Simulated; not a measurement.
## Run report: CH₅ClSi, geometry relaxation

The run: geometry relaxation of CH₅ClSi. Method and program: RKS PBE0-D4/def2-TZVP.

Figures and captions count atoms from 1; the log counts them from 0 in places.

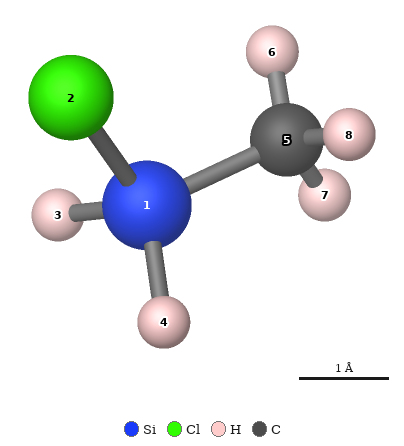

Fig. 1: The starting structure (ball-and-stick view, seen at a tilt; atoms are numbered from 1 in the order of the input). Bond lengths as drawn: Cl–Si 2.08 Å, C–H 1.09 Å, C–Si 1.85 Å and H–Si 1.48 Å.

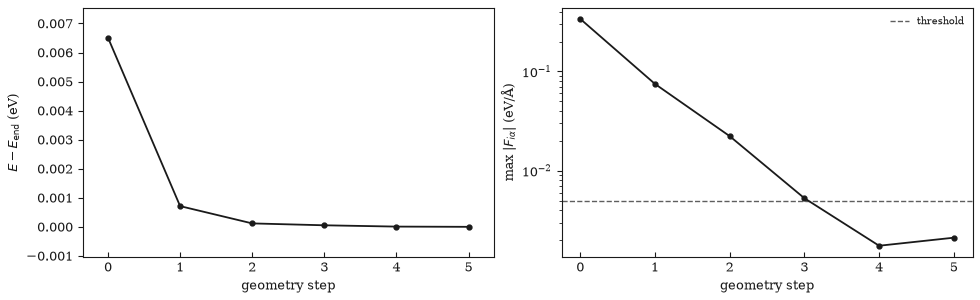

Fig. 2: Progress of the relaxation, step by step (the first geometry is step 0 here and step 1 in the log).

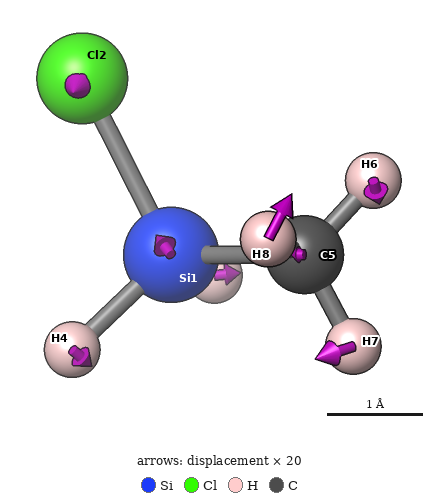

Fig. 3: The starting structure with the displacements as pink arrows, magnified 20 times (ball-and-stick view, seen at a tilt). The two geometries are laid on each other by the best rigid fit. The largest move after the best rigid fit is that of H8, 0.027 Å. Largest moves by element: H 0.027 Å, Cl 0.025 Å, Si 0.018 Å, C 0.008 Å. Among the contacts that change: Si1–Cl2 2.080 → 2.062 Å, Si1–C5 1.851 → 1.857 Å. Over 5 geometry steps the energy falls by 0.007 eV. Largest force component: 0.34 eV/Å at the start, 0.0021 eV/Å at the end. (Atoms are counted from 1 in the order of the input.)

The input that produced these results follows, with the program's output.

The input:
```yaml
crystal:
  periodic: [false, false, false]
  atoms:
    - {symbol: Si, position_ang: [-0.220943, -0.637759, -1.055969]}
    - {symbol: Cl, position_ang: [1.423649, 0.515141, -1.596076]}
    - {symbol: H, position_ang: [-0.268481, -1.746427, -2.040718]}
    - {symbol: H, position_ang: [-1.414710, 0.223639, -1.226256]}
    - {symbol: C, position_ang: [-0.023087, -1.246185, 0.681095]}
    - {symbol: H, position_ang: [0.892522, -1.831273, 0.787876]}
    - {symbol: H, position_ang: [-0.871915, -1.883093, 0.946411]}
    - {symbol: H, position_ang: [0.007831, -0.397197, 1.366642]}
basis:
  gaussian: {orbitals: def2-TZVP}
hamiltonian: {xc: pbe0, dispersion: d4}
relax: {f_tol: 0.005, max_steps: 200}
```

Command:
```bash
dft run in.yaml --threads 4 --pin off --events-out ev --progress --plain --max-ram 9574MiB
```

What the program printed:
```
Functional definition: PBE0
  name "PBE0"
  cite "Adamo & Barone, J. Chem. Phys. 110, 6158 (1999) doi:10.1063/1.478522"
  cite "Perdew, Burke & Ernzerhof, Phys. Rev. Lett. 77, 3865 (1996) doi:10.1103/PhysRevLett.77.3865"
  parent pbe
  parameter a = 0.25
  parameter kappa = 0.804
  parameter beta = 0.06672455060314922
  exchange = (1 - a)*pbe_x(kappa = kappa, mu = beta*pi^2/3) + a*exact_x
  correlation = pbe_c(beta = beta)
936 factors; their error is unknown
mean field evaluation 1: about -21507.7235 eV, gradient 4.7e1 eV
mean field evaluation 2: about -21506.1267 eV, gradient 4.9e1 eV
mean field evaluation 4: about -21512.6011 eV, gradient 1.7e0 eV
mean field evaluation 8: about -21512.6063 eV, gradient 9.6e-2 eV
mean field evaluation 16: about -21512.6725 eV, gradient 7.5e-5 eV
mean field -21512.67254467 eV, -790.5761342036 hartree, gradient 7.5e-5 eV, S^2 0.000000; 0 other end points of the search recorded, 0 dependent functions left out
the calculation of the forces begins
reference -21512.67257381 eV, -790.5761352742 hartree; 21, 21 occupied and 114, 114 virtual orbitals, 936 factors
relax step   1: F+E_penalty+E_count = -21512.79570854 eV  Δ(F+E_penalty+E_count) = +0.000e0 eV  max|allowed force component| = 3.391e-1 eV/Å  Δτ_max = 0.0000 Å  (25 SCF iters, accepted)
these checks for a lower state are left out or cut short: starts, cluster_reference, orbital_swaps, neighbouring_geometries, increment
936 factors; their error is unknown
mean field -21512.67809570 eV, -790.5763381999 hartree, gradient 2.3e-5 eV, S^2 0.000000; 0 other end points of the search recorded, 0 dependent functions left out
the calculation of the forces begins
reference -21512.67812483 eV, -790.5763392707 hartree; 21, 21 occupied and 114, 114 virtual orbitals, 936 factors
relax step   2: F+E_penalty+E_count = -21512.80150530 eV  Δ(F+E_penalty+E_count) = -5.797e-3 eV  max|allowed force component| = 7.494e-2 eV/Å  Δτ_max = 0.0215 Å  (28 SCF iters, accepted)
these checks for a lower state are left out or cut short: starts, cluster_reference, orbital_swaps, neighbouring_geometries, increment
936 factors; their error is unknown
mean field -21512.67868679 eV, -790.5763599221 hartree, gradient 2.3e-5 eV, S^2 0.000000; 0 other end points of the search recorded, 0 dependent functions left out
the calculation of the forces begins
reference -21512.67871591 eV, -790.5763609924 hartree; 21, 21 occupied and 114, 114 virtual orbitals, 936 factors
relax step   3: F+E_penalty+E_count = -21512.80209985 eV  Δ(F+E_penalty+E_count) = -5.946e-4 eV  max|allowed force component| = 2.230e-2 eV/Å  Δτ_max = 0.0088 Å  (29 SCF iters, accepted)
these checks for a lower state are left out or cut short: starts, cluster_reference, orbital_swaps, neighbouring_geometries, increment
936 factors; their error is unknown
mean field evaluation 32: about -21512.6122 eV, gradient 2.6e-1 eV
mean field -21512.67879722 eV, -790.5763639805 hartree, gradient 9.9e-6 eV, S^2 0.000000; 0 other end points of the search recorded, 0 dependent functions left out
the calculation of the forces begins
reference -21512.67882635 eV, -790.5763650510 hartree; 21, 21 occupied and 114, 114 virtual orbitals, 936 factors
relax step   4: F+E_penalty+E_count = -21512.80216470 eV  Δ(F+E_penalty+E_count) = -6.485e-5 eV  max|allowed force component| = 5.281e-3 eV/Å  Δτ_max = 0.0029 Å  (22 SCF iters, accepted)
these checks for a lower state are left out or cut short: starts, cluster_reference, orbital_swaps, neighbouring_geometries, increment
936 factors; their error is unknown
mean field -21512.67884182 eV, -790.5763656196 hartree, gradient 2.3e-5 eV, S^2 0.000000; 0 other end points of the search recorded, 0 dependent functions left out
the calculation of the forces begins
reference -21512.67887096 eV, -790.5763666903 hartree; 21, 21 occupied and 114, 114 virtual orbitals, 936 factors
relax step   5: F+E_penalty+E_count = -21512.80220974 eV  Δ(F+E_penalty+E_count) = -4.503e-5 eV  max|allowed force component| = 1.752e-3 eV/Å  Δτ_max = 0.0077 Å  (28 SCF iters, accepted)
these checks for a lower state are left out or cut short: starts, cluster_reference, orbital_swaps, neighbouring_geometries, increment
936 factors; their error is unknown
mean field -21512.67885252 eV, -790.5763660127 hartree, gradient 2.3e-5 eV, S^2 0.000000; 0 other end points of the search recorded, 0 dependent functions left out
the calculation of the forces begins
reference -21512.67888166 eV, -790.5763670835 hartree; 21, 21 occupied and 114, 114 virtual orbitals, 936 factors
relax step   6: F+E_penalty+E_count = -21512.80221784 eV  Δ(F+E_penalty+E_count) = -8.108e-6 eV  max|allowed force component| = 2.112e-3 eV/Å  Δτ_max = 0.0050 Å  (29 SCF iters, accepted)
936 factors; their error is unknown
mean field evaluation 64: about -21512.6789 eV, gradient 1.3e-2 eV
mean field -21512.67885252 eV, -790.5763660127 hartree, gradient 2.6e-5 eV, S^2 0.000000; 1 other end points of the search recorded, 0 dependent functions left out
the calculation of the forces begins
reference -21512.67888166 eV, -790.5763670835 hartree; 21, 21 occupied and 114, 114 virtual orbitals, 936 factors
Total energy: -21512.80224698 eV, -790.5809006755 hartree
Atom 0 at    -0.211239    -0.634344    -1.070619 Å, force     0.000194    -0.000088     0.000692 eV/Å
Atom 1 at     1.414018     0.528901    -1.577901 Å, force     0.000145     0.000262     0.000053 eV/Å
Atom 2 at    -0.264418    -1.759493    -2.035557 Å, force     0.000023    -0.000653    -0.000782 eV/Å
Atom 3 at    -1.421189     0.209090    -1.227286 Å, force    -0.000637     0.000664     0.000051 eV/Å
Atom 4 at    -0.024293    -1.241397     0.674250 Å, force     0.002112    -0.000668    -0.000061 eV/Å
Atom 5 at     0.881063    -1.842630     0.779496 Å, force    -0.001552     0.000605     0.000390 eV/Å
Atom 6 at    -0.883342    -1.859921     0.948956 Å, force     0.000061     0.000130     0.000328 eV/Å
Atom 7 at     0.034266    -0.403360     1.371666 Å, force    -0.000346    -0.000252    -0.000670 eV/Å
Dipole moment:    -0.205477    -0.221423     0.245177 e Å
```

Trajectory as extended XYZ (Å, eV, eV/Å), 6 frames, from step=1 to step=6:
```
8
Properties=species:S:1:pos:R:3:forces:R:3 step=1 energy=-21512.79571
Si   -0.2209   -0.6378   -1.0560    0.2984   0.1502  -0.3391
Cl    1.4236    0.5151   -1.5961   -0.1988  -0.1213   0.1209
H    -0.2685   -1.7464   -2.0407   -0.0454  -0.0323   0.0491
H    -1.4147    0.2236   -1.2263   -0.0325  -0.0067   0.0560
C    -0.0231   -1.2462    0.6811   -0.0556  -0.0046  -0.0002
H     0.8925   -1.8313    0.7879    0.0014   0.0436   0.0158
H    -0.8719   -1.8831    0.9464    0.0016   0.0231   0.0316
H     0.0078   -0.3972    1.3666    0.0309  -0.0521   0.0658
8
Properties=species:S:1:pos:R:3:forces:R:3 step=2 energy=-21512.80150
Si   -0.2109   -0.6377   -1.0704    0.0426   0.0749  -0.0422
Cl    1.4236    0.5221   -1.5758   -0.0677  -0.0582   0.0038
H    -0.2808   -1.7624   -2.0356    0.0216   0.0123  -0.0013
H    -1.4145    0.2157   -1.2182   -0.0068   0.0040  -0.0150
C    -0.0233   -1.2407    0.6727   -0.0185  -0.0268   0.0161
H     0.8905   -1.8274    0.7822    0.0121  -0.0002   0.0183
H    -0.8741   -1.8735    0.9408    0.0025   0.0047   0.0091
H     0.0145   -0.3993    1.3673    0.0142  -0.0108   0.0112
8
Properties=species:S:1:pos:R:3:forces:R:3 step=3 energy=-21512.80210
Si   -0.2117   -0.6347   -1.0703   -0.0131  -0.0067  -0.0088
Cl    1.4180    0.5188   -1.5795    0.0223   0.0181  -0.0087
H    -0.2731   -1.7582   -2.0369   -0.0015  -0.0006   0.0037
H    -1.4167    0.2165   -1.2228   -0.0041  -0.0027  -0.0019
C    -0.0237   -1.2414    0.6738   -0.0157  -0.0074   0.0078
H     0.8888   -1.8302    0.7836    0.0058  -0.0028   0.0000
H    -0.8757   -1.8716    0.9441    0.0010   0.0026   0.0024
H     0.0191   -0.4023    1.3709    0.0053  -0.0005   0.0054
8
Properties=species:S:1:pos:R:3:forces:R:3 step=4 energy=-21512.80217
Si   -0.2113   -0.6340   -1.0705   -0.0051  -0.0053  -0.0021
Cl    1.4184    0.5214   -1.5808    0.0019   0.0037   0.0002
H    -0.2719   -1.7582   -2.0361    0.0015  -0.0003   0.0012
H    -1.4179    0.2149   -1.2241    0.0005   0.0005  -0.0008
C    -0.0242   -1.2416    0.6741   -0.0037   0.0020   0.0021
H     0.8874   -1.8324    0.7831    0.0021  -0.0026  -0.0013
H    -0.8773   -1.8700    0.9454   -0.0001   0.0023  -0.0017
H     0.0216   -0.4032    1.3719    0.0029  -0.0003   0.0024
8
Properties=species:S:1:pos:R:3:forces:R:3 step=5 energy=-21512.80221
Si   -0.2114   -0.6343   -1.0706    0.0018   0.0005   0.0017
Cl    1.4157    0.5259   -1.5788   -0.0002   0.0007  -0.0002
H    -0.2674   -1.7591   -2.0358    0.0004  -0.0014  -0.0006
H    -1.4198    0.2115   -1.2262   -0.0014   0.0005  -0.0003
C    -0.0242   -1.2414    0.6742    0.0004   0.0000  -0.0002
H     0.8836   -1.8385    0.7808   -0.0011  -0.0003  -0.0004
H    -0.8809   -1.8639    0.9475   -0.0006   0.0002   0.0004
H     0.0294   -0.4033    1.3719    0.0007  -0.0003  -0.0003
8
Properties=species:S:1:pos:R:3:forces:R:3 step=6 energy=-21512.80222
Si   -0.2112   -0.6343   -1.0706    0.0002  -0.0001   0.0007
Cl    1.4140    0.5289   -1.5779    0.0001   0.0003   0.0001
H    -0.2644   -1.7595   -2.0356    0.0000  -0.0007  -0.0008
H    -1.4212    0.2091   -1.2273   -0.0006   0.0007   0.0001
C    -0.0243   -1.2414    0.6743    0.0021  -0.0007  -0.0001
H     0.8811   -1.8426    0.7795   -0.0016   0.0006   0.0004
H    -0.8833   -1.8599    0.9490    0.0001   0.0001   0.0003
H     0.0343   -0.4034    1.3717   -0.0003  -0.0003  -0.0007
```

Summary:

- outcome: converged
- total energy: −21512.8022 eV
- mean-field energy: −21512.6789 eV
- dispersion energy: −0.1234 eV
- SCF solution under orbital rotations: stable
- largest force (length of the vector) at the end: 0.002 eV/Å
- dipole moment: 1.87 D
- hardware: 4 threads of Arm Neoverse V1, 23 GiB of memory available, shared host
- wall time: 10 s (CPU time 36 s)
- peak memory: 0.5 GiB
